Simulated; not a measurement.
# ScOF (P2_1/c): C_O, q = −1

Wanted: the geometry of C_O at charge −1 in ScOF (P2_1/c), and the states that it brings. We take a cell of 48 host atoms with 1 O taken out and 1 C put in.

Program: an electronic-structure code. Level of theory: plane-wave PAW DFT, r2SCAN; relaxation and single points of a defect supercell at fixed charge in a uniform background. Results are calculated unless marked as measured.

## Step 1: Set-up

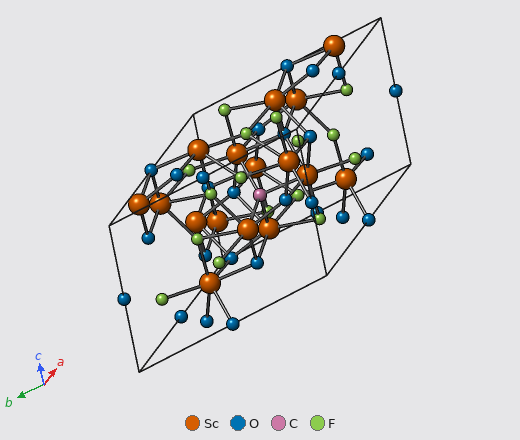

Start, viewed from a free direction; scandium orange, oxygen blue, carbon pink, fluorine green. Bonds to atoms that aren't drawn are left out. Some periodic images of atoms are drawn too.

The cell holds 48 atoms: 16 Sc, 15 O, 1 C and 16 F. Its edges and angles: a = 9.479 Å, b = 8.448 Å, c = 9.479 Å, α = 109.8°, β = 114.3°, γ = 108.8°. It derives from ScOF (space group P2_1/c). Nearest the centre at fractional (0.633, 0.528, 0.649): C32 at 0.00 Å, Sc16 at 2.07 Å, Sc1 at 2.09 Å, Sc12 at 2.09 Å, Sc7 at 2.14 Å, F43 at 2.56 Å, O23 at 2.57 Å, O20 at 2.62 Å. The cell carries charge −1.

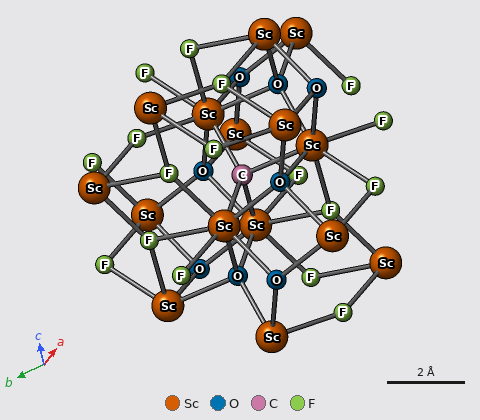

The atoms within 5 Å of the centre.

Screening for the image-charge correction: ε∞ = principal values (3.32, 3.97, 4.06), ε0 = principal values (9.40, 15.18, 16.21), computed on the host (DFPT, PBEsol).

The cell's shortest repeat is 8.4 Å.

Spin is on, and the cell's moment is fixed at 1 μB.

## Step 2: Relaxing the atoms, r2SCAN

Each atom starts 0.08 Å or so off its site in a random direction. Forces are taken at the zone centre alone. The cell holds 1 electron more than the neutral one, with a uniform background that keeps it neutral on the whole. The electron count is odd, so at least one spin is unpaired; this run locks the moment at 1 μB.

Contents of qm1_M1.relax/input.yaml:

```yaml
crystal:
  lattice:
    - [-6.06406847, 5.14493176, 5.15802668]
    - [4.27418269, -5.14493176, 5.16083909]
    - [6.06406847, 5.14493176, -5.15802668]
  atoms:
    - { symbol: Sc, position: [0.38010916, 0.48977511, 0.58218967] }
    - { symbol: Sc, position: [0.38010916, 0.98977511, 0.08218967] }
    - { symbol: Sc, position: [0.88010916, 0.48977511, 0.08218967] }
    - { symbol: Sc, position: [0.88010916, 0.98977511, 0.58218967] }
    - { symbol: Sc, position: [0.09241456, 0.26022489, 0.14033405] }
    - { symbol: Sc, position: [0.09241456, 0.76022489, 0.64033405] }
    - { symbol: Sc, position: [0.59241456, 0.26022489, 0.64033405] }
    - { symbol: Sc, position: [0.59241456, 0.76022489, 0.14033405] }
    - { symbol: Sc, position: [0.11989084, 0.01022489, 0.41781033] }
    - { symbol: Sc, position: [0.11989084, 0.51022489, 0.91781033] }
    - { symbol: Sc, position: [0.61989084, 0.01022489, 0.91781033] }
    - { symbol: Sc, position: [0.61989084, 0.51022489, 0.41781033] }
    - { symbol: Sc, position: [0.40758544, 0.23977511, 0.85966595] }
    - { symbol: Sc, position: [0.40758544, 0.73977511, 0.35966595] }
    - { symbol: Sc, position: [0.90758544, 0.23977511, 0.35966595] }
    - { symbol: Sc, position: [0.90758544, 0.73977511, 0.85966595] }
    - { symbol: O, position: [0.37926122, 0.27820185, 0.64515128] }
    - { symbol: O, position: [0.37926122, 0.77820185, 0.14515128] }
    - { symbol: O, position: [0.87926122, 0.27820185, 0.14515128] }
    - { symbol: O, position: [0.87926122, 0.77820185, 0.64515128] }
    - { symbol: O, position: [0.36694944, 0.47179815, 0.35105937] }
    - { symbol: O, position: [0.36694944, 0.97179815, 0.85105937] }
    - { symbol: O, position: [0.86694944, 0.47179815, 0.85105937] }
    - { symbol: O, position: [0.86694944, 0.97179815, 0.35105937] }
    - { symbol: O, position: [0.12073878, 0.22179815, 0.35484872] }
    - { symbol: O, position: [0.12073878, 0.72179815, 0.85484872] }
    - { symbol: O, position: [0.62073878, 0.22179815, 0.85484872] }
    - { symbol: O, position: [0.62073878, 0.72179815, 0.35484872] }
    - { symbol: O, position: [0.13305056, 0.02820185, 0.64894063] }
    - { symbol: O, position: [0.13305056, 0.52820185, 0.14894063] }
    - { symbol: O, position: [0.63305056, 0.02820185, 0.14894063] }
    - { symbol: O, position: [0.63305056, 0.52820185, 0.64894063] }
    - { symbol: F, position: [0.49334763, 0.30089879, 0.13486309] }
    - { symbol: F, position: [0.49334763, 0.80089879, 0.63486309] }
    - { symbol: F, position: [0.99334763, 0.30089879, 0.63486309] }
    - { symbol: F, position: [0.99334763, 0.80089879, 0.13486309] }
    - { symbol: F, position: [0.3339643, 0.44910121, 0.94244884] }
    - { symbol: F, position: [0.3339643, 0.94910121, 0.44244884] }
    - { symbol: F, position: [0.8339643, 0.44910121, 0.44244884] }
    - { symbol: F, position: [0.8339643, 0.94910121, 0.94244884] }
    - { symbol: F, position: [0.00665237, 0.19910121, 0.86513691] }
    - { symbol: F, position: [0.00665237, 0.69910121, 0.36513691] }
    - { symbol: F, position: [0.50665237, 0.19910121, 0.36513691] }
    - { symbol: F, position: [0.50665237, 0.69910121, 0.86513691] }
    - { symbol: F, position: [0.1660357, 0.05089879, 0.05755116] }
    - { symbol: F, position: [0.1660357, 0.55089879, 0.55755116] }
    - { symbol: F, position: [0.6660357, 0.05089879, 0.55755116] }
    - { symbol: F, position: [0.6660357, 0.55089879, 0.05755116] }
  supercell: [1, 1, 1]
  defects: [{ substitution: { at: 31, symbol: C } }]
total_charge: -1
basis:
  ecutwfc: 500
  xc_grid: 2
hamiltonian:
  xc: r2scan
kpoints:
  mp_grid: { grid: [1, 1, 1] }
magnetization:
  spin_polarized: true
  initial_magnetization: 1
  spin_locking: { lock_magnetization: hard }
scf:
  occupations: { method: fixed }
  max_iter: 100
output:
  forces: true
  charged_corrections:
    epsilon: [[3.33, 0.0, -0.09], [0.0, 4.06, 0.0], [-0.09, 0.0, 3.96]]
    static_epsilon: [[9.5, 0.0, -0.75], [0.0, 16.21, 0.0], [-0.75, 0.0, 15.08]]
relax:
  f_tol: 0.02
  max_steps: 80
  random_displacement: { amplitude: 0.08, seed: 2768 }
checkpoint:
  write: "../qm1_M1.relax.run"
  compress: false
  write_wavefunctions: true
  write_every: 100000
```

Run with:

```console
$ dft run input.yaml --threads 4 --pin off --max-ram 6594MiB --backend cpu --events-out ev --progress --plain --runs-dir out
```

Numbers of over 12 decimals in the logs are rounded to 6 here.

What it wrote:

```text
[... repeated set-up lines and file paths are left out, and long positions are rounded to six places ...]
Warning: This run holds its total moment fixed (magnetization.spin_locking.lock_magnetization: hard) and mixes its density by anderson or broyden (scf.mixing.algorithm, typed or taken by auto). [...]
Engine: dft, aarch64-unknown-linux-gnu
Pseudopotentials: kind: paw
Pseudopotential: Sc, paw, valence charge 11, recommended cutoff 500 eV (meta_gga), Sc.paw
Pseudopotential: O, paw, valence charge 6, recommended cutoff 500 eV (meta_gga), O.paw
Pseudopotential: C, paw, valence charge 4, recommended cutoff 500 eV (meta_gga), C.paw
Pseudopotential: F, paw, valence charge 7, recommended cutoff 500 eV (meta_gga), F.paw
Functional definition: r2SCAN
  parameter k0 = 0.174
  parameter k1 = 0.065
  parameter a1 = 4.9479
  exchange = r2scan_x(k0 = k0, k1 = k1, a1 = a1)
  correlation = r2scan_c
Crystal: 48 atoms, lattice volume = 548.882 Å³
Basis set: ecut = 500 eV, 13947 PW (Γ), exchange–correlation on 144×128×144 points (8 copies of the dense FFT grid, shifted against one another)
Bands: 240, of which v1, the nominal top of the filled ones, is band 192 counted from 1 (191 counted from 0)
Symmetry: 1 space group operations
k-points: 1
Non-local potential: Sc, projectors of the file, l = 0: 3, l = 1: 2, l = 2: 3, l = 3: 1
Non-local potential: O, projectors of the file, l = 0: 2, l = 1: 2, l = 2: 1
Non-local potential: C, projectors of the file, l = 0: 2, l = 1: 2, l = 2: 1
Non-local potential: F, projectors of the file, l = 0: 2, l = 1: 2, l = 2: 1
PAW form: soft (Blöchl's): semilocal exchange-correlation on the pseudo side does not see the compensation charge
PAW frozen core: Sc, regenerated for the run's functional (the file was generated under x = pbe(κ = 0.804, μ = 0.219515), c = pbe(β = 0.066725))
PAW frozen core: O, regenerated for the run's functional (the file was generated under x = pbe(κ = 0.804, μ = 0.219515), c = pbe(β = 0.066725))
PAW frozen core: C, regenerated for the run's functional (the file was generated under x = pbe(κ = 0.804, μ = 0.219515), c = pbe(β = 0.066725))
PAW frozen core: F, regenerated for the run's functional (the file was generated under x = pbe(κ = 0.804, μ = 0.219515), c = pbe(β = 0.066725))
PAW one-centre angular grid: Sc, 590 points (default); XC on 160 Gauss nodes
PAW one-centre angular grid: O, 302 points (default); XC on 160 Gauss nodes
PAW one-centre angular grid: C, 302 points (default); XC on 239 of its mesh's 2573 points in the sphere
PAW one-centre angular grid: F, 302 points (default); XC on 160 Gauss nodes
Initial density: superposition of atomic densities (chi_scale 0.1, normalization cell, long waves kept (reshape's long-wave potential 0.25 eV rms))
Starting moments: Σ|m| = 1 μB on 48 of 48 sites
Initial wavefunctions: pseudopotential atomic-orbital guess
Functional: x = r2scan, c = r2scan; τ floored in thin density (d = 2e-4 eV/Å³)
SCF iter   1: F=—  HF=-56156.799298 eV  |F-HF|=—  |Δ(HF+E_count)|=         —  Δρ=1.31e-1 (↑1.29e-1 ↓1.31e-1)  dr2=5.58e2  dr2_τ=4.27e0  dr2_m=7.60e-2  M=1.000 μB ∫|m|=1.050 μB  β_m=1.20  ethr=3.10e-3  ⟨swp⟩=4.0  Hψ=1436  notcnv=0  defer=86
preconditioner: auto → Resta (q_TF=auto, 2.569 Å⁻¹)  ε∞=6.3  [insulator: Δε(μ)=0.232 eV  Ē_g=10.994 eV  n_scr=158 (ndim 8)  ℏωp=25.3 eV  f_vac=0.000  ε∞_Penn≈6.3]
spin=Collinear: Resta preconditioning applied to the charge; magnetization (m = ρ↑ − ρ↓) channel mixes plain (no charge-response kernel on spin).
SCF iter   2: F=—  HF=-56086.420198 eV  |F-HF|=—  |Δ(HF+E_count)|=    7.04e1  Δρ=3.35e-2 (↑3.35e-2 ↓3.33e-2)  dr2=5.06e1  dr2_τ=1.62e0  dr2_m=3.64e-1  M=1.000 μB ∫|m|=1.124 μB  β_m=1.20  ethr=3.10e-3  ⟨swp⟩=4.0  Hψ=1069  notcnv=0  defer=84  κ⁻¹=1.0e0(r=1)
SCF iter   3: F=—  HF=-56081.018484 eV  |F-HF|=—  |Δ(HF+E_count)|=    5.40e0  Δρ=2.14e-2 (↑2.11e-2 ↓2.14e-2)  dr2=2.27e1  dr2_τ=1.45e-1  dr2_m=4.14e-2  M=1.000 μB ∫|m|=1.166 μB  β_m=1.20  ethr=3.10e-3  ⟨swp⟩=2.5  Hψ=755  notcnv=0  defer=82  κ⁻¹=2.5e-2(r=2)
SCF iter   4: F=—  HF=-56077.635829 eV  |F-HF|=—  |Δ(HF+E_count)|=    3.38e0  Δρ=1.47e-2 (↑1.47e-2 ↓1.43e-2)  dr2=8.52e0  dr2_τ=6.36e-2  dr2_m=2.44e-2  M=1.000 μB ∫|m|=1.154 μB  β_m=1.20  ethr=3.10e-3  ⟨swp⟩=2.0  Hψ=720  notcnv=0  defer=82  κ⁻¹=3.8e-3(r=3)
SCF iter   5: F=—  HF=-56075.586680 eV  |F-HF|=—  |Δ(HF+E_count)|=    2.05e0  Δρ=8.29e-3 (↑8.23e-3 ↓8.29e-3)  dr2=2.34e0  dr2_τ=2.02e-2  dr2_m=1.44e-2  M=1.000 μB ∫|m|=1.125 μB  β_m=1.20  ethr=2.22e-3  ⟨swp⟩=2.0  Hψ=720  notcnv=0  defer=86  κ⁻¹=1.4e-3(r=4)
SCF iter   6: F=—  HF=-56074.924612 eV  |F-HF|=—  |Δ(HF+E_count)|=   6.62e-1  Δρ=4.48e-3 (↑4.41e-3 ↓4.48e-3)  dr2=3.75e-1  dr2_τ=6.90e-3  dr2_m=2.83e-3  M=1.000 μB ∫|m|=1.111 μB  β_m=1.20  ethr=6.10e-4  ⟨swp⟩=3.0  Hψ=720  notcnv=0  defer=93  κ⁻¹=3.7e-4(r=5)
SCF iter   7: F=—  HF=-56074.957043 eV  |F-HF|=—  |Δ(HF+E_count)|=   3.24e-2  Δρ=3.25e-3 (↑3.11e-3 ↓3.25e-3)  dr2=1.42e-1  dr2_τ=3.25e-3  dr2_m=6.14e-4  M=1.000 μB ∫|m|=1.117 μB  β_m=1.20  ethr=9.79e-5  ⟨swp⟩=2.5  Hψ=596  notcnv=0  defer=93  κ⁻¹=9.3e-5(r=6)
SCF iter   8: F=—  HF=-56075.009916 eV  |F-HF|=—  |Δ(HF+E_count)|=   5.29e-2  Δρ=1.60e-3 (↑1.37e-3 ↓1.60e-3)  dr2=3.75e-2  dr2_τ=5.85e-4  dr2_m=3.72e-4  M=1.000 μB ∫|m|=1.118 μB  β_m=1.20  ethr=3.71e-5  ⟨swp⟩=3.0  Hψ=599  notcnv=0  defer=93  κ⁻¹=1.7e-5(r=7)
SCF iter   9: F=—  HF=-56075.023080 eV  |F-HF|=—  |Δ(HF+E_count)|=   1.32e-2  Δρ=9.63e-4 (↑7.11e-4 ↓9.63e-4)  dr2=1.23e-2  dr2_τ=1.06e-4  dr2_m=1.92e-4  M=1.000 μB ∫|m|=1.118 μB  β_m=1.20  ethr=9.79e-6  ⟨swp⟩=3.0  Hψ=644  notcnv=0  defer=93  κ⁻¹=5.9e-6(r=8)
SCF iter  10: F=—  HF=-56075.026048 eV  |F-HF|=—  |Δ(HF+E_count)|=   2.97e-3  Δρ=7.91e-4 (↑5.40e-4 ↓7.91e-4)  dr2=7.68e-3  dr2_τ=4.98e-5  dr2_m=1.23e-4  M=1.000 μB ∫|m|=1.121 μB  β_m=1.20  ethr=3.20e-6  ⟨swp⟩=3.0  Hψ=632  notcnv=0  defer=93  κ⁻¹=2.2e-5(r=8)
SCF iter  11: F=—  HF=-56075.029163 eV  |F-HF|=—  |Δ(HF+E_count)|=   3.11e-3  Δρ=6.36e-4 (↑4.07e-4 ↓6.36e-4)  dr2=5.01e-3  dr2_τ=1.53e-5  dr2_m=8.78e-5  M=1.000 μB ∫|m|=1.124 μB  β_m=1.20  ethr=2.00e-6  ⟨swp⟩=3.0  Hψ=806  notcnv=0  defer=93  κ⁻¹=1.7e-5(r=8)
SCF iter  12: F=—  HF=-56075.030479 eV  |F-HF|=—  |Δ(HF+E_count)|=   1.32e-3  Δρ=5.03e-4 (↑3.36e-4 ↓5.03e-4)  dr2=3.22e-3  dr2_τ=1.12e-5  dr2_m=4.66e-5  M=1.000 μB ∫|m|=1.128 μB  β_m=1.20  ethr=1.31e-6  ⟨swp⟩=3.0  Hψ=853  notcnv=0  defer=93  κ⁻¹=2.3e-5(r=8)
[...]
relax step   5: F+E_penalty+E_count = -56077.14023253 eV  Δ(F+E_penalty+E_count) = -1.288e-2 eV  max|allowed force component| = 1.867e-1 eV/Å  Δτ_max = 0.0268 Å  (8 SCF iters, dr2 threshold 8.59e-6 eV, accepted)
relax step   6: F+E_penalty+E_count = -56077.14585116 eV  Δ(F+E_penalty+E_count) = -5.619e-3 eV  max|allowed force component| = 1.334e-1 eV/Å  Δτ_max = 0.0336 Å  (7 SCF iters, dr2 threshold 1.92e-5 eV, accepted)
relax step   7: F+E_penalty+E_count = -56077.14696032 eV  Δ(F+E_penalty+E_count) = -1.109e-3 eV  max|allowed force component| = 6.832e-2 eV/Å  Δτ_max = 0.0523 Å  (8 SCF iters, dr2 threshold 9.08e-6 eV, accepted)
relax step   8: F+E_penalty+E_count = -56077.15029025 eV  Δ(F+E_penalty+E_count) = -3.330e-3 eV  max|allowed force component| = 1.909e-2 eV/Å  Δτ_max = 0.0268 Å  (8 SCF iters, dr2 threshold 1.22e-6 eV, accepted)
iter 1 solved again at ethr=8.46e-11 eV; its pass at ethr=3.10e-3 eV (dr2=3.24e-7 eV) is discarded
SCF iter   1: F=—  HF=-56077.150290 eV  |F-HF|=—  |Δ(HF+E_count)|=         —  Δρ=5.86e-6 (↑5.62e-6 ↓5.86e-6)  dr2=3.24e-7  dr2_τ=6.95e-9  dr2_m=2.36e-9  M=1.000 μB ∫|m|=1.132 μB  β_m=1.20  ethr=8.46e-11  ⟨swp⟩=1.0  Hψ=1172  notcnv=0  defer=84
SCF iter   2: F=—  HF=-56077.150290 eV  |F-HF|=—  |Δ(HF+E_count)|=   9.00e-8  Δρ=4.53e-6 (↑4.25e-6 ↓4.53e-6)  dr2=1.97e-7  dr2_τ=3.32e-9  dr2_m=4.69e-10  M=1.000 μB ∫|m|=1.132 μB  β_m=1.20  ethr=8.45e-11  ⟨swp⟩=2.0  Hψ=589  notcnv=0  defer=84  κ⁻¹=1.0e0(r=1)
SCF iter   3: F=-56077.150290 eV  HF=-56077.150290 eV  |F-HF|=7.83e-9  |Δ(HF+E_count)|=   1.27e-7  Δρ=1.36e-6 (↑1.08e-6 ↓1.36e-6)  dr2=1.78e-8  dr2_τ=3.94e-10  dr2_m=8.32e-10  M=1.000 μB ∫|m|=1.132 μB  ethr=2.61e-11  ⟨swp⟩=2.0  Hψ=1358  notcnv=0
SCF 9 converged in 3 iterations: F = -56077.150290 eV  dr2 = 1.78e-8
relax step   9: F+E_penalty+E_count = -56077.15029030 eV  Δ(F+E_penalty+E_count) = -5.525e-8 eV  max|allowed force component| = 1.905e-2 eV/Å  Δτ_max = 0.0000 Å  (3 SCF iters, accepted)
NSCF: frozen V_eff on 1 k-points
the band table was solved once a step of the walk had ended and its energy, with any forces and stress, was formed, with the checks that follow a solve (2103 applications of the Hamiltonian). They found nothing against the state; [...]
iter 1 solved again at ethr=4.67e-12 eV; its pass at ethr=3.10e-3 eV (dr2=1.79e-8 eV) is discarded
SCF iter   1: F=—  HF=-56077.150290 eV  |F-HF|=—  |Δ(HF+E_count)|=         —  Δρ=1.36e-6 (↑1.08e-6 ↓1.36e-6)  dr2=1.78e-8  dr2_τ=3.94e-10  dr2_m=8.33e-10  M=1.000 μB ∫|m|=1.132 μB  β_m=1.20  ethr=4.67e-12  ⟨swp⟩=1.0  Hψ=1330  notcnv=0
SCF iter   2: F=-56077.150290 eV  HF=-56077.150290 eV  |F-HF|=3.62e-9  |Δ(HF+E_count)|=   6.35e-9  Δρ=1.08e-6 (↑8.40e-7 ↓1.08e-6)  dr2=1.18e-8  dr2_τ=7.63e-11  dr2_m=1.33e-10  M=1.000 μB ∫|m|=1.132 μB  ethr=4.65e-12  ⟨swp⟩=3.0  Hψ=946  notcnv=0
SCF 10 converged in 2 iterations: F = -56077.150290 eV  dr2 = 1.18e-8
NSCF: frozen V_eff on 1 k-points
the band table was solved once a step of the walk had ended and its energy, with any forces and stress, was formed, with the checks that follow a solve (1484 applications of the Hamiltonian). They found nothing against the state; [...]
SCF converged after 2 iterations
Stability not checked: this state was not tested for a lower state beside it, because the mixer in use, unlike msr1, does not test its closes by its own steps (another_mixer; see scf.mixing.algorithm and scf.lower_state_search)
Magnetization: 1.0000 μB (192.0000 up, 191.0000 down)
Absolute magnetization: 1.1461 μB (∫|ρ↑−ρ↓|, with the PAW one-centre terms)
Spin contamination: 0.0076 ħ² per cell (⟨S²⟩ above its minimum at these occupations)
Per-site moments (μB) at R_I (Å): [(-0.0012452, 0.863005), (-0.000208012, 0.853650), (-0.000534787, 0.848637), [... 45 left out ...]
Free energy (F): -56077.150290 eV
Harris-Foulkes:  -56077.150290 eV  (|F-HF|=3.62e-9)
Internal energy: -56077.150290 eV  (E = F + TS)
E sigma→0 (E₀):  -56077.150290 eV
Fermi energy:    9.174238 (↑ 8.942435, ↓ 9.174238) eV
--- Per-component energies (eV) ---
  E_band       = -3192.066511
  E_kinetic    = 10331.679049
  E_local      = -26125.637317  (includes V_loc(G=0)·N_el)
  E_nonlocal   = 3142.013067
  E_hartree    = 9256.759348
  E_xc         = -4082.215727
  E_vxc        = -5863.095522  (∫ρ·V_xc dr)
  E_paw        = -21156.692933  (= ΣΔE_a)
  E_vpaw       = -3584.378602  (= ΣTr[D̂ρ^β])
  E_aug_tail   = 0.031916  (compensation charges beyond the density's cutoff)
  E_vtau       = 393.800454  (kinetic-family band-sum trace: ∫τ·v_τ [+ j·A + Jᵃ·Aᵃ] dr)
  E_ewald      = -27438.265670
  E_core_change = -4.822022  (= ΣΔE_core)
  E_smearing   = -0.000000  (= −TS)
  E_closure    = 0.000000  (closes the sum)
  E_deformation_potential = -17.650631  (in the stress; not in F)
  Σ components = -56077.150290   (vs F -56077.150290, Δ=0.00e0)
--- Forces (eV/Å), atoms counted from 1 ---
  atom   1  Sc     0.00040723     0.00277445     0.00403294
  atom   2  Sc    -0.00776723    -0.00455020     0.00580942
  [... 4 atoms left out ...]
  atom   7  Sc     0.00005205     0.00729468    -0.01284522
  [... 4 atoms left out ...]
  atom  12  Sc     0.01905036     0.00079073     0.00187814
  [... 3 atoms left out ...]
  atom  16  Sc    -0.00220536    -0.00710776     0.00535137
  atom  17  O      0.00252952    -0.00607777     0.00370131
  [... 2 atoms left out ...]
  atom  20  O     -0.00426617     0.00317157     0.00432737
  atom  21  O     -0.00003842     0.00402918    -0.00916869
  [... 1 atom left out ...]
  atom  23  O     -0.00007355     0.00596362     0.00490410
  [... 8 atoms left out ...]
  atom  32  C     -0.00459694    -0.01775818     0.00551618
  [... 10 atoms left out ...]
  atom  43  F      0.00203412    -0.00204356     0.00035031
  [... 5 atoms left out ...]
  max |Σ_I F_I| component: 9.09e-4 eV/Å
--- Charged-cell corrections in eV (Makov–Payne, q = -1.000 e, ε = [[9.500, 0.000, -0.750], [0.000, 16.210, 0.000], [-0.750, 0.000, 15.080]]) ---
  F (periodic)     = -56077.150290  (uncorrected; the corrections below are reported, never added to it)
  E_corr1          = +0.191412  (monopole, q²α_M/2ε̄L, of the cell on which ε is isotropic)
  F Makov-Payne    = -56076.958879  (F + E_corr1; no measured alignment; for a localised charge, not one spread in a band: unchecked)
  no potential alignment in this run, which stands beside a crystal: run the host's input off dft write-host-input, and read the two finished runs by dft place-levels (neither reads a slab, a wire or a sheet, whose cell leaves a vacuum)
--- Band table (eV) ---
  k-point 0 ↑: bands = ["-42.1109", "-42.0783", "-42.0670", "-42.0527", [... 232 left out ...] "14.1440", "14.1928", "14.2299", "14.2417"]
  k-point 0 ↓: bands = ["-42.1110", "-42.0781", "-42.0669", "-42.0501", [... 232 left out ...] "14.1555", "14.2121", "14.2397", "14.2524"]
--- Relaxed structure (9 steps of the walk, 9 accepted, 0 SCFs on fresh bases) ---
  F+E_penalty+E_count = -56077.15029030 eV   max|allowed force component| = 1.905e-2 eV/Å
  atoms:
    - { symbol: Sc, position: [0.374837, 0.490347, 0.581354] }
    - { symbol: Sc, position: [0.379256, 0.986157, 0.077531] }
    [... 4 atoms left out ...]
    - { symbol: Sc, position: [0.595524, 0.262990, 0.637527] }
    [... 4 atoms left out ...]
    - { symbol: Sc, position: [0.614879, 0.501040, 0.416473] }
    [... 3 atoms left out ...]
    - { symbol: Sc, position: [0.914534, 0.741830, 0.867404] }
    - { symbol: O, position: [0.376369, 0.276425, 0.644871] }
    [... 2 atoms left out ...]
    - { symbol: O, position: [0.880318, 0.780396, 0.646962] }
    - { symbol: O, position: [0.361157, 0.470689, 0.344687] }
    [... 1 atom left out ...]
    - { symbol: O, position: [0.873353, 0.466912, 0.855029] }
    [... 8 atoms left out ...]
    - { symbol: C, position: [0.635047, 0.537458, 0.659177] }
    [... 10 atoms left out ...]
    - { symbol: F, position: [0.510528, 0.189966, 0.358531] }
    [... 5 atoms left out ...]
```

Wall time 2.1 min (4 threads of Arm Neoverse V2, shared host); peak memory 1.6 GiB; 8.2 min of CPU time.

[end of part 1 of 2]

[Logs are printed without paths, hosts, clocks, repeated set-up lines and the standing remarks that a program may print on its own settings, such as how far it seeks lower states.]

[Hosts, paths, dates, database ids (printed as entryN), source tags and the programs' standing remarks are cut or masked in the printed files.]

[A defect's name tells the site on which it was built; relaxed atoms can leave that site.]

[For some hosts the program warned that the k-mesh of the response run may be too coarse for force constants and the static dielectric constant; such warnings are not shown here.]
